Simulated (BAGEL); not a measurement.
# B3LYP/6-31G(d) (density fitting with qzvpp-jkfit, spherical functions) run of C2H7N (dimethylamine)

Aim: the energy change on altering one bond length of C2H7N (dimethylamine) at B3LYP/6-31G* (density fitting with qzvpp-jkfit, spherical functions), from 2 runs. 

The results are computed with BAGEL 1.2.2.

**Measured values to compare with.**

NIST CCCBDB quotes, for the gas: dipole moment 1.03 D.

The runs below are set against these values where they give the same quantity.

### 1 The system as given

C2H7N: 10 atoms, total charge 0, spin state singlet. As SMILES, `CNC`. The shape is that of a PBE0-D4/def2-TZVP optimisation.

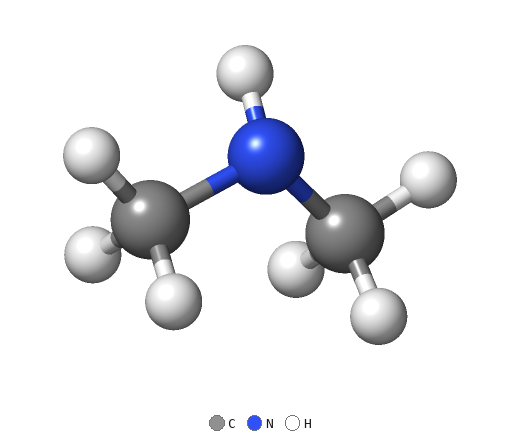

The structure, seen from a chosen angle (carbon grey, nitrogen blue, hydrogen white).

### 2 A single-point energy at B3LYP/6-31G(d) (density fitting with qzvpp-jkfit, spherical functions)

calc.json

```json
{ "bagel" : [

{
  "title" : "molecule",
  "basis" : "6-31gs.json",
  "df_basis" : "qzvpp-jkfit",
  "angstrom" : true,
  "geometry" : [
    { "atom" : "C", "xyz" : [   -0.856700,    0.407300,   -0.748800 ] },
    { "atom" : "N", "xyz" : [   -0.459900,   -0.174400,    0.512500 ] },
    { "atom" : "C", "xyz" : [    0.945800,   -0.503900,    0.558500 ] },
    { "atom" : "H", "xyz" : [   -1.910600,    0.690500,   -0.714000 ] },
    { "atom" : "H", "xyz" : [   -0.740700,   -0.334800,   -1.544500 ] },
    { "atom" : "H", "xyz" : [   -0.268400,    1.295100,   -1.038900 ] },
    { "atom" : "H", "xyz" : [   -0.689100,    0.456900,    1.268600 ] },
    { "atom" : "H", "xyz" : [    1.158300,   -1.294800,   -0.167100 ] },
    { "atom" : "H", "xyz" : [    1.207400,   -0.885700,    1.547500 ] },
    { "atom" : "H", "xyz" : [    1.613700,    0.343700,    0.326200 ] }
  ]
},
{
  "title" : "ks",
  "xc_func" : "b3lyp"
},
{
  "title" : "print",
  "file" : "orbitals.molden",
  "orbitals" : true
}

]}
```

The basis set 6-31G* is read from a file made from the Basis Set Exchange's data (not shown).

Started as:

```console
$ BAGEL_NUM_THREADS=1 BAGEL calc.json > calc.out
```

The program printed:

```text
* using 1 threads per process

  ===============================================================
  ===============================================================

  *** Geometry ***

  { "atom" : "C", "xyz" : [     -1.618928,      0.769685,     -1.415027 ] },
  { "atom" : "N", "xyz" : [     -0.869085,     -0.329568,      0.968485 ] },
  { "atom" : "C", "xyz" : [      1.787303,     -0.952233,      1.055412 ] },
  { "atom" : "H", "xyz" : [     -3.610511,      1.304856,     -1.349264 ] },
  { "atom" : "H", "xyz" : [     -1.399720,     -0.632680,     -2.918682 ] },
  { "atom" : "H", "xyz" : [     -0.507202,      2.447384,     -1.963236 ] },
  { "atom" : "H", "xyz" : [     -1.302210,      0.863416,      2.397307 ] },
  { "atom" : "H", "xyz" : [      2.188870,     -2.446817,     -0.315773 ] },
  { "atom" : "H", "xyz" : [      2.281655,     -1.673730,      2.924351 ] },
  { "atom" : "H", "xyz" : [      3.049451,      0.649499,      0.616429 ] },

  Number of auxiliary basis functions:      353

  Since a DF basis is specified, we compute 2- and 3-index integrals:
    o Being stored without compression. Storage requirement is 0.009 GB

  Number of basis functions:       56
  Number of electrons      :       26

    * METHOD: MOLECULE                             0.09

  *** Kohn-Sham DFT ***

    * Removing 18290 points whose weight is below 1.00e-10
    * Grid points: 130770

  === Nuclear Repulsion ===
    84.5200591769

       - DIIS with orbital gradients will be used.

  === KS iteration (b3lyp / 6-31gs.json) ===
      0       -111.86247249          0.19961936           0.21
      1       -115.57267937          0.13393479           0.20
      2       -113.21055463          0.28797154           0.20
      3       -127.59222525          0.18861291           0.20
      4       -129.93602703          0.16330711           0.20
      5       -131.76279921          0.12796292           0.20
      6       -133.33354685          0.09419114           0.20
      7       -133.34280549          0.08003419           0.20
      8       -135.14861948          0.00704085           0.20
      9       -135.15865424          0.00280754           0.20
     10       -135.16018596          0.00027125           0.20
     11       -135.16020079          0.00005868           0.20
     12       -135.16020168          0.00000559           0.20
     13       -135.16020169          0.00000336           0.20
     14       -135.16020169          0.00000051           0.20
     15       -135.16020169          0.00000011           0.20
     16       -135.16020169          0.00000009           0.20
     17       -135.16020169          0.00000002           0.20
     18       -135.16020169          0.00000001           0.20
    * SCF iteration converged.

    * Permanent dipole moment:
           (   -0.147134,    -0.355195,    -0.044673) a.u.

    * METHOD: KS                                   4.34

    * METHOD: PRINT                                0.01

  ===============================================================
```

Wall time 4.8 s (1 thread of Arm Neoverse V2, shared host); peak memory 0.34 GiB.

### 3 The distorted shape at the same level

job.json

```json
{ "bagel" : [

{
  "title" : "molecule",
  "basis" : "6-31gs.json",
  "df_basis" : "qzvpp-jkfit",
  "angstrom" : "true",
  "geometry" : [
    { "atom" : "C", "xyz" : [      -1.190667,      -0.016522,      -0.632644 ] },
    { "atom" : "N", "xyz" : [      -0.793867,      -0.598222,       0.628656 ] },
    { "atom" : "C", "xyz" : [       0.611833,      -0.927722,       0.674656 ] },
    { "atom" : "H", "xyz" : [      -2.244567,       0.266678,      -0.597844 ] },
    { "atom" : "H", "xyz" : [      -1.074667,      -0.758622,      -1.428344 ] },
    { "atom" : "H", "xyz" : [      -0.602367,       0.871278,      -0.922744 ] },
    { "atom" : "H", "xyz" : [      -1.023067,       0.033078,       1.384756 ] },
    { "atom" : "H", "xyz" : [       0.824333,      -1.718622,      -0.050944 ] },
    { "atom" : "H", "xyz" : [       0.873433,      -1.309522,       1.663656 ] },
    { "atom" : "H", "xyz" : [       1.613700,       0.343700,       0.326200 ] }
  ]
},

{ "title" : "ks", "xc_func" : "b3lyp" },

{ "title" : "print", "file" : "orbitals.molden", "orbitals" : "true" }

]}
```

The basis set 6-31G* is read from a file made from the Basis Set Exchange's data (not shown).

Started as:

```console
$ BAGEL_NUM_THREADS=1 BAGEL job.json > job.out
```

The program printed:

```text
* using 1 threads per process

  ===============================================================
  ===============================================================

  *** Geometry ***

  { "atom" : "C", "xyz" : [     -2.250035,     -0.031222,     -1.195524 ] },
  { "atom" : "N", "xyz" : [     -1.500191,     -1.130476,      1.187988 ] },
  { "atom" : "C", "xyz" : [      1.156197,     -1.753141,      1.274915 ] },
  { "atom" : "H", "xyz" : [     -4.241617,      0.503948,     -1.129761 ] },
  { "atom" : "H", "xyz" : [     -2.030826,     -1.433588,     -2.699179 ] },
  { "atom" : "H", "xyz" : [     -1.138309,      1.646477,     -1.743733 ] },
  { "atom" : "H", "xyz" : [     -1.933316,      0.062508,      2.616810 ] },
  { "atom" : "H", "xyz" : [      1.557764,     -3.247725,     -0.096270 ] },
  { "atom" : "H", "xyz" : [      1.650549,     -2.474638,      3.143854 ] },
  { "atom" : "H", "xyz" : [      3.049451,      0.649499,      0.616429 ] },

  Number of auxiliary basis functions:      353

  Since a DF basis is specified, we compute 2- and 3-index integrals:
    o Being stored without compression. Storage requirement is 0.009 GB

  Number of basis functions:       56
  Number of electrons      :       26

    * METHOD: MOLECULE                             0.09

  *** Kohn-Sham DFT ***

    * Removing 17626 points whose weight is below 1.00e-10
    * Grid points: 131434

  === Nuclear Repulsion ===
    82.9581447094

       - DIIS with orbital gradients will be used.

  === KS iteration (b3lyp / 6-31gs.json) ===
      0       -111.62726871          0.19763662           0.21
      1       -115.15565299          0.13039991           0.21
      2       -112.21178066          0.27861488           0.21
      3       -126.31967078          0.19268426           0.21
      4       -128.56756226          0.17222823           0.21
      5       -129.36288065          0.16311198           0.21
      6       -130.72454241          0.14139140           0.21
      7       -132.60482375          0.08722333           0.21
      8       -134.75817163          0.03810513           0.21
      9       -135.05409719          0.01311307           0.21
     10       -135.09384173          0.00344522           0.21
     11       -135.09590931          0.00138873           0.21
     12       -135.09642036          0.00036807           0.21
     13       -135.09645123          0.00009934           0.21
     14       -135.09645378          0.00001734           0.21
     15       -135.09645384          0.00000140           0.21
     16       -135.09645384          0.00000088           0.21
     17       -135.09645384          0.00000038           0.21
     18       -135.09645384          0.00000006           0.21
     19       -135.09645384          0.00000005           0.21
     20       -135.09645384          0.00000000           0.21
    * SCF iteration converged.

    * Permanent dipole moment:
           (    0.292178,    -0.088479,    -0.084257) a.u.

    * METHOD: KS                                   4.90

    * METHOD: PRINT                                0.01

  ===============================================================
```

It took 5.4 s on 1 thread of Arm Neoverse V2, shared host; peak memory 0.34 GiB.

### 4 Summary of results

At B3LYP/6-31G* (density fitting with qzvpp-jkfit, spherical functions):

| quantity | value |
| --- | --- |
| first shape: total energy | -135.16020 Eh |
| first shape: dipole moment | 0.98 D |
| first shape: HOMO energy | -5.80 eV |
| first shape: LUMO energy | 2.41 eV |
| first shape: HOMO–LUMO gap | 8.21 eV |
| distorted shape: total energy | -135.09645 Eh |
| distorted shape: dipole moment | 0.80 D |
| distorted shape: HOMO energy | -6.09 eV |
| distorted shape: LUMO energy | 0.59 eV |
| distorted shape: HOMO–LUMO gap | 6.68 eV |
| energy change with the C3–H10 bond stretched from 1.104 to 1.656 Å | 1.735 eV |

What this shows: With the C3–H10 bond stretched from 1.104 to 1.656 Å the energy rises by 1.73 eV (40 kcal/mol). The first shape isn't relaxed at this level, so the change isn't measured from a minimum. Experiment gives 1.03 D for the dipole moment (NIST CCCBDB), so the computed value is 0.05 D (4 %) too low.
